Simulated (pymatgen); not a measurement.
# KCrO₂ with part of its K replaced by Cs

KCrO₂ (space group P6₃/mmc, No. 194); a = 3.060 Å and c = 11.863 Å (computed by DFT). Kinematic patterns for Ag Kα radiation (0.5609 Å), with 20 %, 30 % and 40 % of the K atoms replaced at random by Cs. Each pattern is scaled to its strongest line.

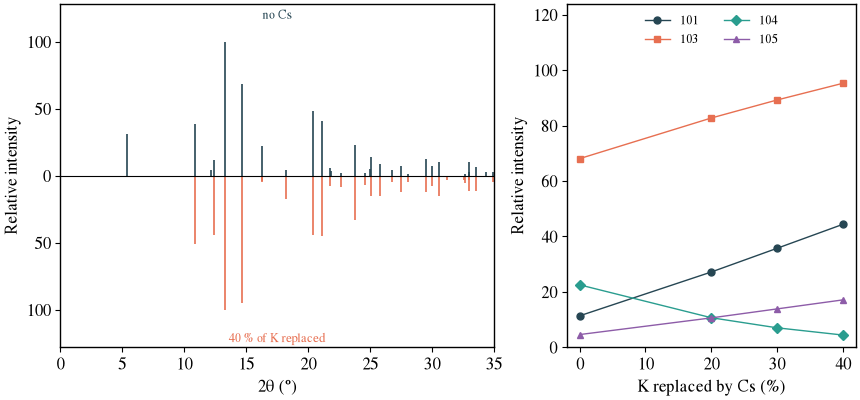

(101) at 12.45° changes most, from 11 % of the strongest line to 44 %. Cs has 55 electrons, K 19, so the site scatters X-rays more strongly, and lines in which it adds to or cancels the other atoms grow or fade. The cell was kept fixed, so the lines stay where they are; in a real solid solution the lattice constants would change too and shift them. The run says nothing on whether this crystal structure is the stable one.

Measured cost of the runs behind these results (pymatgen, X-ray powder pattern, KCrO2): 4 runs, 1.4 to 1.5 s each, on 1 thread of Arm Neoverse V1, shared host.
